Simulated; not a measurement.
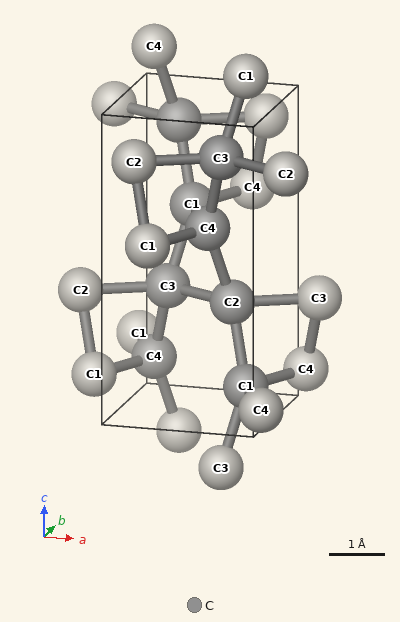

Fig. 1: The input geometry (ball-and-stick view of the cell 2 times as large as that of the calculation, set on its symmetry axes, seen slightly off an axis; neighbours outside the cell are drawn fainter; atoms are numbered from 1 in the order of the input).

# Single-point calculation of C

- system: C (4 atoms in the cell)
- method: DFT, LDA, plane waves, PAW, no spin polarisation

The structure was made by a generator, so it may or may not be a known phase. Figures and captions count atoms from 1; the log counts them from 0 in places.

Output
```
Warning: output.stress: scf.convergence.dr2_threshold = 1e-9 eV is looser than the 4e-10 eV advised for a printed stress (1e-10 eV for each atom of the cell: 4). What an SCF threshold leaves in a stress goes as its square root, and in the free energy as the threshold itself, and one threshold admits the most on a small cell: of the crystals measured, under no hybrid functional and no lock of the moments, on runs that ended without the residual-converged pass, on stresses that held no estimate of that error, the worst erred by over 100 MPa in a component at 1e-7 eV an atom and by under 5 at 1e-10. Set scf.convergence.dr2_threshold to 4e-10 eV or tighter. The threshold is an SCF's pass mark: one that does not reach it within its budget of iterations ends unconverged, or closes short of it on a stop that the run arms, and scf.convergence.dr2_threshold's page says what that costs each kind of run
Engine: dft, x86_64-unknown-linux-gnu
Pseudopotentials: kind: paw
Pseudopotential: C, paw, valence charge 4, recommended cutoff 420 eV (normal), C.paw
Functional definition: SPW92
  exchange = slater_x
  correlation = pw_c
Crystal: 4 atoms, lattice volume = 25.172 Å³
Basis set: ecut = 420 eV, 469 PW (Γ)
Bands: 12, of which v1, the nominal top of the filled ones, is band 8 counted from 1 (7 counted from 0)
Symmetry: 8 space group operations
Space group: I4122 (ITA 98), of the structure as read, at distance tolerance 2.9e-5 Å
k-points: 834 of 10648 (time reversal used)
Non-local potential: C, projectors of the file, l = 0: 2, l = 1: 2, l = 2: 1
PAW form: soft (Blöchl's): semilocal exchange-correlation on the pseudo side does not see the compensation charge
PAW frozen core: C, regenerated for the run's functional, and the local potential with it (the file was generated under x = pbe(κ = 0.804, μ = 0.2195149727645171), c = pbe(β = 0.06672455060314922))
PAW one-centre angular grid: C, 110 points (default); XC on 64 Gauss nodes
Initial density: superposition of atomic densities (neutral atoms: chi_scale 0, normalization atom), corrected by the library's trained network
Initial wavefunctions: pseudopotential atomic-orbital guess
Functional: x = slater, c = lda
SCF iter   1: F=—  HF=-965.105200 eV  |F-HF|=—  |Δ(HF+E_count)|=         —  Δρ=1.58e-2  dr2=2.65e-2  ethr=1.77e-3  ⟨swp⟩=4.7  Hψ=55158  notcnv=0
preconditioner: auto → Kerker (q_TF=auto, 2.530 Å⁻¹)  [metal: Δε(μ)=0.019 eV  Ē_g=14.230 eV  σ=0.100 eV  W_gap=0.11  n_scr=10 (ndim 8)  ℏωp=29.6 eV  f_vac=0.000  D(μ)=0.35/eV (n_scr^D=0)]
SCF iter   2: F=—  HF=-965.097621 eV  |F-HF|=—  |Δ(HF+E_count)|=   7.58e-3  Δρ=8.79e-3  dr2=8.45e-3  ethr=1.66e-4  ⟨swp⟩=1.0  Hψ=16680  notcnv=0
SCF iter   3: F=—  HF=-965.094159 eV  |F-HF|=—  |Δ(HF+E_count)|=   3.46e-3  Δρ=4.33e-4  dr2=1.80e-5  ethr=5.28e-5  ⟨swp⟩=2.8  Hψ=16481  notcnv=0
SCF iter   4: F=—  HF=-965.094165 eV  |F-HF|=—  |Δ(HF+E_count)|=   5.75e-6  Δρ=6.87e-5  dr2=7.03e-7  ethr=1.13e-7  ⟨swp⟩=2.7  Hψ=17016  notcnv=0
SCF iter   5: F=—  HF=-965.094165 eV  |F-HF|=—  |Δ(HF+E_count)|=   4.30e-7  Δρ=1.20e-5  dr2=1.98e-8  ethr=4.40e-9  ⟨swp⟩=2.5  Hψ=16446  notcnv=0
SCF iter   6: F=-965.094165 eV  HF=-965.094165 eV  |F-HF|=1.06e-11  |Δ(HF+E_count)|=   1.61e-9  Δρ=1.16e-6  dr2=2.14e-10  ethr=6.25e-12  ⟨swp⟩=5.7  Hψ=44452  notcnv=0
SCF 1 converged in 6 iterations: F = -965.094165 eV  dr2 = 2.14e-10
  greatest PAW one-centre occupation: 0.638 electrons in one spin orbital (limit 2), on the C atom at site 3 (counted from 0), in its partial waves of l = 0
```

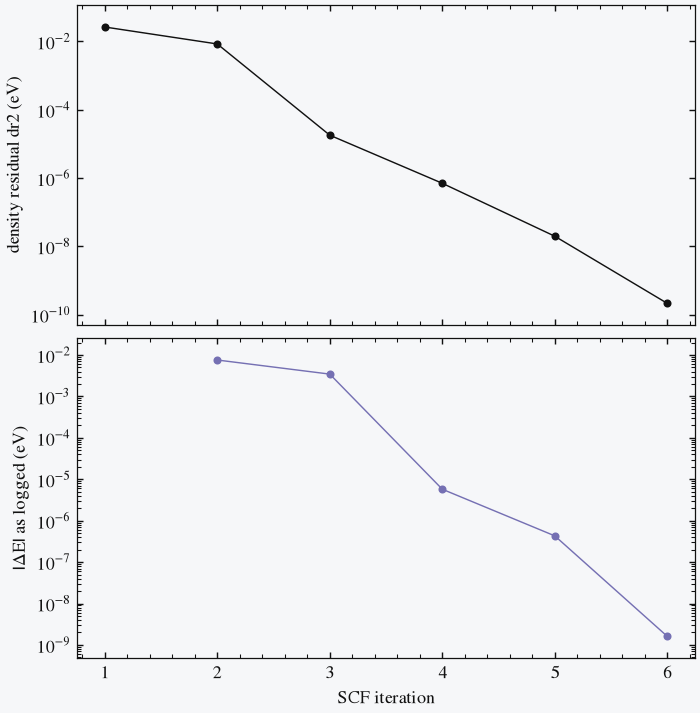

Fig. 2: Convergence of the self-consistent field: density residual dr2 and size of the energy change against the SCF iteration. The residual falls at every step.

```
SCF converged after 6 iterations
Free energy (F): -965.094165 eV
Harris-Foulkes:  -965.094165 eV  (|F-HF|=1.06e-11)
Internal energy: -965.092375 eV  (E = F + TS)
E sigma→0 (E₀):  -965.093270 eV
Entropy (-TS):   -0.001789 eV (-0.447 meV/atom)
Fermi energy:    12.089436 eV
--- Per-component energies (eV) ---
  E_band       = 49.294962
  E_kinetic    = 357.929283
  E_local      = -282.884401  (includes V_loc(G=0)·N_el)
  E_nonlocal   = 110.829452
  E_hartree    = 63.883484
  E_xc         = -190.162646
  E_vxc        = -236.476469  (∫ρ·V_xc dr)
  E_paw        = -365.195764  (= ΣΔE_a)
  E_vpaw       = -27.869791  (= ΣTr[D̂ρ^β])
  E_aug_tail   = 0.000038  (compensation charges beyond the density's cutoff)
  E_ewald      = -659.743150
  E_core_change = 0.251330  (= ΣΔE_core)
  E_smearing   = -0.001789  (= −TS)
  E_closure    = 0.000000  (closes the sum)
  Σ components = -965.094165   (vs F -965.094165, Δ=0.00e0)
--- Forces (eV/Å), atoms counted from 1 ---
  atom   1  C      0.07603787    -0.00000000     0.00000000
  atom   2  C     -0.00000000     0.07603787    -0.00000000
  atom   3  C     -0.00000000    -0.07603787    -0.00000000
  atom   4  C     -0.07603787    -0.00000000     0.00000000
  max |Σ_I F_I| component: 6.66e-16 eV/Å
--- Stress (GPa, compression-positive) ---
      -12.645556       0.000000      -0.000000
        0.000000     -12.645556      -0.000000
       -0.000000      -0.000000     -13.654835
  P = ⅓ Tr σ = -12.9820 GPa (-129.820 kbar)
--- Band table (eV; the first three rows and the last of 834) ---
  k-point 0: bands = ["-9.3030", "0.2421", "4.4690", "5.0991", "5.0991", "5.9150", "6.4372", "10.0565", "13.3671", "13.4843", "13.4843", "21.9392"]
  k-point 1: bands = ["-9.2500", "0.2355", "4.1584", "4.9035", "5.0612", "6.1652", "6.4455", "10.1160", "12.9884", "13.6035", "14.1035", "21.6181"]
  k-point 2: bands = ["-9.0918", "0.2064", "3.5554", "4.4782", "4.9116", "6.3516", "6.6313", "10.2565", "12.8545", "13.9169", "14.9408", "21.0798"]
  k-point 833: bands = ["-6.2304", "-6.2304", "3.1095", "4.3456", "4.3456", "8.6310", "10.1558", "12.4386", "12.4386", "18.2596", "18.6393", "18.6393"]
```

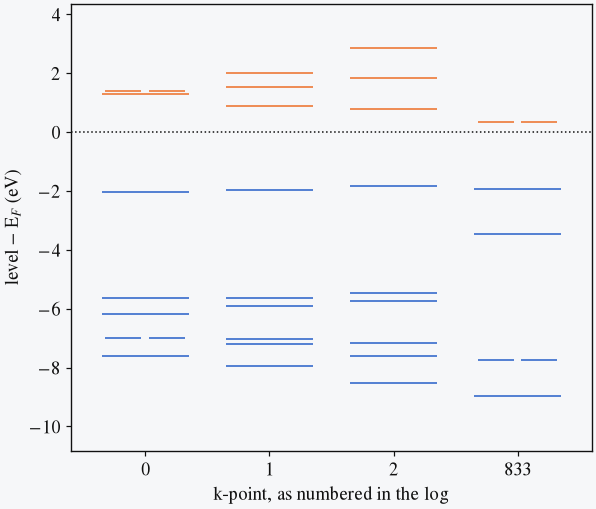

Fig. 3: Kohn–Sham levels near the Fermi level (dotted) at the few k-points that the log prints; levels within 0.02 eV of each other stand side by side. The system is metallic on the full mesh.

This output came from the following input.

The input
```yaml
crystal:
  lattice:
    - [-1.4563613469, 1.4563613469, 2.9670657271]
    - [1.4563613469, -1.4563613469, 2.9670657271]
    - [1.4563613469, 1.4563613469, -2.9670657271]
  atoms:
    - { symbol: C, position: [0.375, 0.0008940119, 0.1258940119] }
    - { symbol: C, position: [0.7508940119, 0.125, 0.1258940119] }
    - { symbol: C, position: [0.9991059881, 0.625, 0.8741059881] }
    - { symbol: C, position: [0.875, 0.2491059881, 0.8741059881] }
kpoints:
  mp_grid: { grid: [22, 22, 22] }
hamiltonian:
  xc: lda
scf:
  occupations: { method: gaussian, width: 0.1 }
  convergence: { dr2_threshold: 1.0e-09 }
output:
  forces: true
  eigenvalues: true
  stress: true
```

Run as:
```bash
dft run input.yaml --threads 1 --pin off --max-ram 2560MiB --backend cpu --events-out ev --progress --plain --runs-dir out
```

Summary

```tsv
quantity	value
outcome	converged
space group (tolerance 0.01 Å)	I4₁22 (98)
electrons treated	16
free energy	−965.0942 eV
Fermi energy	12.089 eV
gap on the k-point mesh	none (metallic)
pressure	−12.98 GPa
largest force (length of the vector)	0.076 eV/Å
hardware	1 thread of Intel Xeon @ 2.50GHz (Skylake/Cascade Lake), 189 GiB of memory available, shared host
wall time	50 s
peak memory	0.59 GiB
```

Notes

Settings chosen away from the usual ones: hamiltonian.xc set to lda (from pbe); scf.convergence.dr2_threshold set to 1e-09; basis.ecutwfc removed. Warnings of the run: the SCF threshold is looser than advised for the printed stress. The cell is under a tension of 13.0 GPa at this level, so it is not at its equilibrium volume.
